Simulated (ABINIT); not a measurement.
# SnS2 (Berndtite-2T): G0W0 with ABINIT, start to end, part 2 of 3

Wanted: ground state, empty states, screening and self-energy for SnS2 (Berndtite-2T).

ABINIT 10.8.3; PBE and many-body steps on it, plane waves. Known limits of the many-body steps: not at the basis limit; no spin-orbit coupling; coarse k mesh.

So far. Step 2 (Ground state): The gap is indirect, with the least direct gap 0.49 eV higher.

The database entry behind the starting cell differs from later determinations by our own check (c about 0.5 % short), so it need not match the best structure at ambient conditions.

## Step 3: Bands along the symmetry lines

Level of this step: DFT, PBE, plane waves, norm-conserving pseudopotentials (ABINIT).

Levels along a band path, at the cheap level, show where the edges lie and whether the meshes to come will hold them.

The input, run.abi:

```
acell 3*1.0 Angstrom
rprim 
  3.639000000016 -0.000000000004 0.000000000000
  -1.819500000005 3.151466444388 0.000000000000
  0.000000000000 0.000000000000 5.868000000000
ntypat 2
znucl 50 16
natom 3
typat 1 2 2
xred 
  0.000000000000 0.000000000000 0.000000000000
  0.333333333333 0.666666666667 0.250000000000
  0.666666666667 0.333333333333 0.750000000000
pp_dirpath "pseudos"
pseudos "Sn.upf, S.upf"
ecut 38
iscf -2
irdden 1
kptopt 0
nkpt 75
kpt 
  0.00000000 0.00000000 0.00000000
  0.06250000 0.00000000 0.00000000
  0.12500000 0.00000000 0.00000000
  0.18750000 0.00000000 0.00000000
  0.25000000 0.00000000 0.00000000
  0.31250000 0.00000000 0.00000000
  0.37500000 0.00000000 0.00000000
  0.43750000 0.00000000 0.00000000
  0.50000000 0.00000000 0.00000000
  0.47916667 0.04166667 0.00000000
  0.45833333 0.08333333 0.00000000
  0.43750000 0.12500000 0.00000000
  0.41666666 0.16666666 0.00000000
  0.39583333 0.20833333 0.00000000
  0.37500000 0.25000000 0.00000000
  0.35416666 0.29166666 0.00000000
  0.33333333 0.33333333 0.00000000
  0.29166666 0.29166666 0.00000000
  0.25000000 0.25000000 0.00000000
  0.20833333 0.20833333 0.00000000
  0.16666666 0.16666666 0.00000000
  0.12500000 0.12500000 0.00000000
  0.08333333 0.08333333 0.00000000
  0.04166667 0.04166667 0.00000000
  0.00000000 0.00000000 0.00000000
  0.00000000 0.00000000 0.06250000
  0.00000000 0.00000000 0.12500000
  0.00000000 0.00000000 0.18750000
  0.00000000 0.00000000 0.25000000
  0.00000000 0.00000000 0.31250000
  0.00000000 0.00000000 0.37500000
  0.00000000 0.00000000 0.43750000
  0.00000000 0.00000000 0.50000000
  0.06250000 0.00000000 0.50000000
  0.12500000 0.00000000 0.50000000
  0.18750000 0.00000000 0.50000000
  0.25000000 0.00000000 0.50000000
  0.31250000 0.00000000 0.50000000
  0.37500000 0.00000000 0.50000000
  0.43750000 0.00000000 0.50000000
  0.50000000 0.00000000 0.50000000
  0.47916667 0.04166667 0.50000000
  0.45833333 0.08333333 0.50000000
  0.43750000 0.12500000 0.50000000
  0.41666666 0.16666666 0.50000000
  0.39583333 0.20833333 0.50000000
  0.37500000 0.25000000 0.50000000
  0.35416666 0.29166666 0.50000000
  0.33333333 0.33333333 0.50000000
  0.29166666 0.29166666 0.50000000
  0.25000000 0.25000000 0.50000000
  0.20833333 0.20833333 0.50000000
  0.16666666 0.16666666 0.50000000
  0.12500000 0.12500000 0.50000000
  0.08333333 0.08333333 0.50000000
  0.04166667 0.04166667 0.50000000
  0.00000000 0.00000000 0.50000000
  0.50000000 0.00000000 0.50000000
  0.50000000 0.00000000 0.43750000
  0.50000000 0.00000000 0.37500000
  0.50000000 0.00000000 0.31250000
  0.50000000 0.00000000 0.25000000
  0.50000000 0.00000000 0.18750000
  0.50000000 0.00000000 0.12500000
  0.50000000 0.00000000 0.06250000
  0.50000000 0.00000000 0.00000000
  0.33333333 0.33333333 0.50000000
  0.33333333 0.33333333 0.43750000
  0.33333333 0.33333333 0.37500000
  0.33333333 0.33333333 0.31250000
  0.33333333 0.33333333 0.25000000
  0.33333333 0.33333333 0.18750000
  0.33333333 0.33333333 0.12500000
  0.33333333 0.33333333 0.06250000
  0.33333333 0.33333333 0.00000000
istwfk *1
nband 24
nbdbuf 2
tolwfr 1e-08
nstep 40
prtwf 0
prtvol 0
indata_prefix "in"
outdata_prefix "out"
tmpdata_prefix "tmp"
```

On the command line:

```console
> OMP_NUM_THREADS=1 mpirun -n 4 abinit run.abi > log
```

Numbers of over 12 decimals in the logs are rounded to 6 here.

The program printed:

```text
.Version 10.8.3 of ABINIT. v10.8.2 released Aug 2026.

 Symmetries : space group P-3 m 1 (#164); Bravais hP (primitive hexag.)
[... echo of the input left out ...]
== DATASET  1 ==================================================================
-   mpi_nproc: 4, omp_nthreads: 1 (-1 if OMP is not activated)

--- !DatasetInfo
iteration_state: {dtset: 1, }
dimensions: {natom: 3, nkpt: 75, mband: 24, nsppol: 1, nspinor: 1, nspden: 1, mpw: 5155, }
cutoff_energies: {ecut:  38.0, pawecutdg:  -1.0, }
electrons: {nelect:   3.40000000E+01, charge:   0.00000000E+00, occopt:   1.00000000E+00, tsmear:   1.00000000E-02, }

 Real(R)+Recip(G) space primitive vectors, cartesian coordinates (Bohr,Bohr^-1):
 R(1)=  6.8767134  0.0000000  0.0000000  G(1)=  0.1454183  0.0839573  0.0000000
 R(2)= -3.4383567  5.9554085  0.0000000  G(2)=  0.0000000  0.1679146  0.0000000
 R(3)=  0.0000000  0.0000000 11.0889129  G(3)=  0.0000000  0.0000000  0.0901802
 Unit cell volume ucvol=  4.5413131E+02 bohr^3
 Angles (23,13,12)=  9.00000000E+01  9.00000000E+01  1.20000000E+02 degrees

 getcut: wavevector=  0.0000  0.0000  0.0000  ngfft=  40  40  64
         ecut(hartree)=     38.000   => boxcut(ratio)=   2.07986

--- Pseudopotential description ------------------------------------------------
- Sn Generated using ONCVPSP code by D. R. Hamann
- 50.00000  22.00000  171031                  znucl, zion, pspdat
12 -101130 2 -1 1628                          pspcod,pspxc,lmax,lloc,mmax
     nproj     2     2     2
  pspatm : epsatm=   27.31087254
         --- l  ekb(1:nproj) -->
             0    9.701792   -0.671203
             1    4.046855   -0.266328
             2   -2.346641   -0.600143
 pspatm: atomic psp has been read  and splines computed

- S Generated using ONCVPSP code by D. R. Hamann
- 16.00000   6.00000  220131                  znucl, zion, pspdat
12 -101130 2 -1 1148                          pspcod,pspxc,lmax,lloc,mmax
     nproj     2     2     2
  pspatm : epsatm=    9.04179067
         --- l  ekb(1:nproj) -->
[...]
pspatm: atomic psp has been read  and splines computed

--------------------------------------------------------------------------------

================================================================================
 prteigrs : about to open file out_EIG
 Non-SCF case, kpt    1 (  0.00000  0.00000  0.00000), residuals and eigenvalues=
  6.69E-09  4.34E-09  8.19E-09  3.37E-09  2.78E-09  8.94E-09  5.47E-09  2.42E-09
  4.99E-09  5.17E-09  3.42E-09  2.27E-09  3.75E-09  6.78E-09  6.24E-09  9.98E-09
  5.60E-09  6.39E-09  3.65E-09  4.43E-09  8.54E-09  8.94E-09  4.13E-08  1.04E-06
 -4.5623E+00 -2.9370E+00 -2.9370E+00 -2.9367E+00 -5.9303E-01 -5.9303E-01
 -5.9136E-01 -5.9033E-01 -5.9033E-01 -3.3160E-01 -2.5474E-01 -2.9832E-02
  1.5448E-01  1.5448E-01  1.6447E-01  1.6447E-01  1.7866E-01  2.5094E-01
[...]
Non-SCF case, kpt    2 (  0.06250  0.00000  0.00000), residuals and eigenvalues=
[...]
Non-SCF case, kpt    3 (  0.12500  0.00000  0.00000), residuals and eigenvalues=
[...]
Non-SCF case, kpt   74 (  0.33333  0.33333  0.06250), residuals and eigenvalues=
[...]
Non-SCF case, kpt   75 (  0.33333  0.33333  0.00000), residuals and eigenvalues=
[...]
4.6459E-02  4.6459E-02  5.9217E-02  1.2602E-01  1.2602E-01  2.5344E-01
  4.3554E-01  4.3554E-01  4.6356E-01  4.6775E-01  5.0692E-01  5.0692E-01

--- !ResultsGS
iteration_state: {dtset: 1, }
comment   : Summary of ground state results
lattice_vectors:
- [  6.8767134,  -0.0000000,   0.0000000, ]
- [ -3.4383567,   5.9554085,   0.0000000, ]
- [  0.0000000,   0.0000000,  11.0889129, ]
lattice_lengths: [   6.87671,    6.87671,   11.08891, ]
lattice_angles: [ 90.000,  90.000, 120.000, ] # degrees, (23, 13, 12)
lattice_volume:   4.5413131E+02
convergence: {deltae:  0.000E+00, res2:  0.000E+00, residm:  9.980E-09, diffor:  0.000E+00, }
etotal    :  -2.43608558E+02
entropy   :   0.00000000E+00
fermie    :   1.78658555E-01
cartesian_stress_tensor: null
pressure_GPa: null
xred      :
- [  0.0000E+00,   0.0000E+00,   0.0000E+00, Sn]
- [  3.3333E-01,   6.6667E-01,   2.5000E-01,  S]
- [  6.6667E-01,   3.3333E-01,   7.5000E-01,  S]
cartesian_forces: null
force_length_stats: {min: null, max: null, mean: null, }

 Integrated electronic density in atomic spheres:
 ------------------------------------------------
 Atom  Sphere_radius  Integrated_density
[...]
================================================================================

 ----iterations are completed or convergence reached----

 Mean square residual over all n,k,spin=   51.351E-10; max=  99.800E-10
 reduced coordinates (array xred) for    3 atoms
[...]
0.333333333333      0.666666666667      0.250000000000
       0.666666666667      0.333333333333      0.750000000000

 cartesian coordinates (angstrom) at end:
    1      0.000000     0.000000     0.000000
    2      2e-12     2.100978     1.467000
    3      1.819500     1.050489     4.401000
 length scales=  1.889726125908  1.889726125908  1.889726125908 bohr
              =  1.000000000000  1.000000000000  1.000000000000 angstroms
 prteigrs : about to open file out_EIG
 Eigenvalues (hartree) for nkpt=  75  k points:
 kpt#   1, nband= 24, wtk=  1.00000, kpt=  0.0000  0.0000  0.0000 (reduced coord)
[...]
kpt#   2, nband= 24, wtk=  1.00000, kpt=  0.0625  0.0000  0.0000 (reduced coord)
[...]
kpt#   3, nband= 24, wtk=  1.00000, kpt=  0.1250  0.0000  0.0000 (reduced coord)
[...]
kpt#  74, nband= 24, wtk=  1.00000, kpt=  0.3333  0.3333  0.0625 (reduced coord)
[...]
kpt#  75, nband= 24, wtk=  1.00000, kpt=  0.3333  0.3333  0.0000 (reduced coord)
[...]
-0.58937   -0.23905   -0.23905   -0.08691    0.04646    0.04646    0.05922    0.12602
   0.12602    0.25344    0.43554    0.43554    0.46356    0.46775    0.50692    0.50692

== END DATASET(S) ==============================================================
================================================================================

 -outvars: echo values of variables after computation  --------
            nband          24
             nkpt          75
          spgroup         164
 [... the other variables as echoed above ...]

 Calculation completed.
```

Elapsed: 45 s, on 4 MPI ranks of Intel Xeon 6975P-C (Granite Rapids), shared host; peak memory 0.44 GiB.

Numbers from this step:

```yaml
gap: 1.418 eV
k_of_the_valence_top: 0.0417, 0.0417, 0
k_of_the_conduction_bottom: 0.5, 0, 0.3125
least_direct_gap: 1.946 eV
```

The gap is 1.418 eV, −0.043 eV from the run before at this level.

The electronic bands at the labelled points (eV, zero at the top of the highest filled band):

| point | band 14 | band 15 | band 16 | band 17 | band 18 | band 19 | band 20 | band 21 |
| --- | --- | --- | --- | --- | --- | --- | --- | --- |
| Γ | -0.67 | -0.39 | -0.39 | -0.01 | 1.96 | 3.65 | 5.43 | 5.43 |
| M | -2.78 | -2.59 | -1.06 | -0.32 | 1.71 | 4.47 | 5.91 | 6.11 |
| K | -3.61 | -3.26 | -1.44 | -1.44 | 2.03 | 6.98 | 6.98 | 7.74 |
| Γ | -0.67 | -0.39 | -0.39 | -0.01 | 1.96 | 3.65 | 5.43 | 5.43 |
| A | -0.75 | -0.75 | -0.25 | -0.25 | 3.12 | 3.73 | 5.16 | 5.16 |
| L | -2.43 | -1.84 | -0.76 | -0.67 | 1.49 | 4.69 | 5.53 | 6.35 |
| H | -4.13 | -3.64 | -0.37 | -0.37 | 3.07 | 5.36 | 5.36 | 7.09 |
| A | -0.75 | -0.75 | -0.25 | -0.25 | 3.12 | 3.73 | 5.16 | 5.16 |
| jump to L | -2.43 | -1.84 | -0.76 | -0.67 | 1.49 | 4.69 | 5.53 | 6.35 |
| M | -2.78 | -2.59 | -1.06 | -0.32 | 1.71 | 4.47 | 5.91 | 6.11 |
| jump to H | -4.13 | -3.64 | -0.37 | -0.37 | 3.07 | 5.36 | 5.36 | 7.09 |
| K | -3.61 | -3.26 | -1.44 | -1.44 | 2.03 | 6.98 | 6.98 | 7.74 |

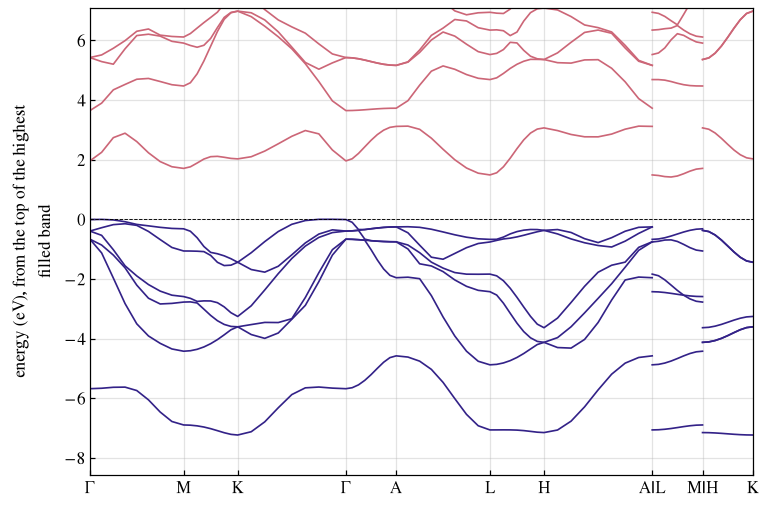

Electronic bands along the path; lines of filled and empty bands in two colours.

## Step 4: Empty states on the mesh, 3×3×2 mesh, 211 bands

The sums over transitions need many empty states on a uniform mesh; this step solves for them.

The input, run.abi:

```
acell 3*1.0 Angstrom
rprim 
  3.639000000016 -0.000000000004 0.000000000000
  -1.819500000005 3.151466444388 0.000000000000
  0.000000000000 0.000000000000 5.868000000000
ntypat 2
znucl 50 16
natom 3
typat 1 2 2
xred 
  0.000000000000 0.000000000000 0.000000000000
  0.333333333333 0.666666666667 0.250000000000
  0.666666666667 0.333333333333 0.750000000000
pp_dirpath "pseudos"
pseudos "Sn.upf, S.upf"
ecut 38
ngkpt 3 3 2
nshiftk 1
shiftk 0 0 0
kptopt 1
chksymbreak 0
iscf -2
irdden 1
istwfk *1
nband 211
nbdbuf 18
tolwfr 1e-09
nstep 60
prtvol 0
indata_prefix "in"
outdata_prefix "out"
tmpdata_prefix "tmp"
```

The program printed:

```text
.Version 10.8.3 of ABINIT. v10.8.2 released Aug 2026.

 Symmetries : space group P-3 m 1 (#164); Bravais hP (primitive hexag.)
[... echo of the input left out ...]
== DATASET  1 ==================================================================
-   mpi_nproc: 4, omp_nthreads: 1 (-1 if OMP is not activated)

--- !DatasetInfo
iteration_state: {dtset: 1, }
dimensions: {natom: 3, nkpt: 6, mband: 211, nsppol: 1, nspinor: 1, nspden: 1, mpw: 5155, }
cutoff_energies: {ecut:  38.0, pawecutdg:  -1.0, }
electrons: {nelect:   3.40000000E+01, charge:   0.00000000E+00, occopt:   1.00000000E+00, tsmear:   1.00000000E-02, }

 Real(R)+Recip(G) space primitive vectors, cartesian coordinates (Bohr,Bohr^-1):
 R(1)=  6.8767134  0.0000000  0.0000000  G(1)=  0.1454183  0.0839573  0.0000000
 R(2)= -3.4383567  5.9554085  0.0000000  G(2)=  0.0000000  0.1679146  0.0000000
 R(3)=  0.0000000  0.0000000 11.0889129  G(3)=  0.0000000  0.0000000  0.0901802
 Unit cell volume ucvol=  4.5413131E+02 bohr^3
 Angles (23,13,12)=  9.00000000E+01  9.00000000E+01  1.20000000E+02 degrees

 getcut: wavevector=  0.0000  0.0000  0.0000  ngfft=  40  40  64
         ecut(hartree)=     38.000   => boxcut(ratio)=   2.07986

--- Pseudopotential description ------------------------------------------------
- Sn Generated using ONCVPSP code by D. R. Hamann
- 50.00000  22.00000  171031                  znucl, zion, pspdat
12 -101130 2 -1 1628                          pspcod,pspxc,lmax,lloc,mmax
     nproj     2     2     2
  pspatm : epsatm=   27.31087254
         --- l  ekb(1:nproj) -->
             0    9.701792   -0.671203
             1    4.046855   -0.266328
             2   -2.346641   -0.600143
 pspatm: atomic psp has been read  and splines computed

- S Generated using ONCVPSP code by D. R. Hamann
- 16.00000   6.00000  220131                  znucl, zion, pspdat
12 -101130 2 -1 1148                          pspcod,pspxc,lmax,lloc,mmax
     nproj     2     2     2
  pspatm : epsatm=    9.04179067
         --- l  ekb(1:nproj) -->
[...]
pspatm: atomic psp has been read  and splines computed

--------------------------------------------------------------------------------

================================================================================
 prteigrs : about to open file out_EIG
 Non-SCF case, kpt    1 (  0.00000  0.00000  0.00000), residuals and eigenvalues=
  8.35E-10  4.80E-10  5.70E-10  5.12E-10  6.22E-10  9.58E-10  6.15E-10  3.77E-10
  6.65E-10  2.35E-10  2.30E-10  3.23E-10  2.40E-10  4.26E-10  2.63E-10  4.89E-10
  3.91E-10  2.71E-10  3.79E-10  3.61E-10  6.47E-10  5.25E-10  3.00E-10  4.38E-10
[...]
-4.5623E+00 -2.9370E+00 -2.9370E+00 -2.9367E+00 -5.9303E-01 -5.9303E-01
 -5.9136E-01 -5.9033E-01 -5.9033E-01 -3.3160E-01 -2.5474E-01 -2.9832E-02
  1.5448E-01  1.5448E-01  1.6447E-01  1.6447E-01  1.7866E-01  2.5094E-01
[...]
4.0131E+00  4.0198E+00  4.0604E+00  4.0686E+00  4.0707E+00  4.0707E+00
  4.0728E+00  4.0735E+00  4.0876E+00  4.0876E+00  4.1665E+00  4.1757E+00
  4.1835E+00
 prteigrs : prtvol=0 or 1, do not print more k-points.

--- !ResultsGS
iteration_state: {dtset: 1, }
comment   : Summary of ground state results
lattice_vectors:
- [  6.8767134,  -0.0000000,   0.0000000, ]
- [ -3.4383567,   5.9554085,   0.0000000, ]
- [  0.0000000,   0.0000000,  11.0889129, ]
lattice_lengths: [   6.87671,    6.87671,   11.08891, ]
lattice_angles: [ 90.000,  90.000, 120.000, ] # degrees, (23, 13, 12)
lattice_volume:   4.5413131E+02
convergence: {deltae:  0.000E+00, res2:  0.000E+00, residm:  9.940E-10, diffor:  0.000E+00, }
etotal    :  -2.43608558E+02
entropy   :   0.00000000E+00
fermie    :   1.78658555E-01
cartesian_stress_tensor: null
pressure_GPa: null
xred      :
- [  0.0000E+00,   0.0000E+00,   0.0000E+00, Sn]
- [  3.3333E-01,   6.6667E-01,   2.5000E-01,  S]
- [  6.6667E-01,   3.3333E-01,   7.5000E-01,  S]
cartesian_forces: null
force_length_stats: {min: null, max: null, mean: null, }

 Integrated electronic density in atomic spheres:
 ------------------------------------------------
 Atom  Sphere_radius  Integrated_density
[...]
================================================================================

 ----iterations are completed or convergence reached----

 Mean square residual over all n,k,spin=   43.764E-11; max=  99.399E-11
 reduced coordinates (array xred) for    3 atoms
[...]
0.666666666667      0.333333333333      0.750000000000

 cartesian coordinates (angstrom) at end:
    1      0.000000     0.000000     0.000000
    2      2e-12     2.100978     1.467000
    3      1.819500     1.050489     4.401000
 length scales=  1.889726125908  1.889726125908  1.889726125908 bohr
              =  1.000000000000  1.000000000000  1.000000000000 angstroms
 prteigrs : about to open file out_EIG
 Eigenvalues (hartree) for nkpt=   6  k points:
 kpt#   1, nband=211, wtk=  0.05556, kpt=  0.0000  0.0000  0.0000 (reduced coord)
[...]
3.91834    3.91834    3.98976    4.01196    4.01196    4.01312    4.01312    4.01984
   4.06043    4.06858    4.07067    4.07067    4.07279    4.07347    4.08764    4.08765
   4.16654    4.17570    4.18348
 prteigrs : prtvol=0 or 1, do not print more k-points.

== END DATASET(S) ==============================================================
================================================================================

 -outvars: echo values of variables after computation  --------
            nband         211
             nkpt           6
          spgroup         164
 [... the other variables as echoed above ...]

 Calculation completed.
```

The job ended after 2.6 min (4 MPI ranks; peak memory 0.44 GiB; 10 min of CPU time).

Numbers from this step:

- gap: 1.903 eV
- k of the valence top: 0, 0, 0
- k of the conduction bottom: 0.3333, 0, 0.5
- least direct gap: 1.967 eV
- k points computed: 6
- lowest point of the top converged band, above the valence top: 99.2201 eV

On this mesh the gap is 1.903 eV. The earlier step found 1.461 eV, so this mesh misses an edge.

(Continued in part 3 of 3.)

[Paths, hosts, dates, memory and timing lines, banners, echoed tables and standing remarks are left out of the program output.]

[Logs are printed without paths, hosts, clocks, repeated set-up lines and the standing remarks that a program may print on its own settings, such as how far it seeks lower states.]

[Runs of the session that timed out or met a known fault of the program may be left out.]

[Hosts, paths, dates, database ids (printed as entryN), source tags and the programs' standing remarks are cut or masked in the printed files.]

[G0W0 gaps are taken among the corrected bands and points alone; a level outside them can change the order at an edge.]

[Where the unnamed code stands beside ABINIT at settings called matched, ABINIT's density can come from a denser mesh and the files from another edition; pairs whose starting gaps differed by over 0.03 eV were left out, so agreement reads better than it is.]
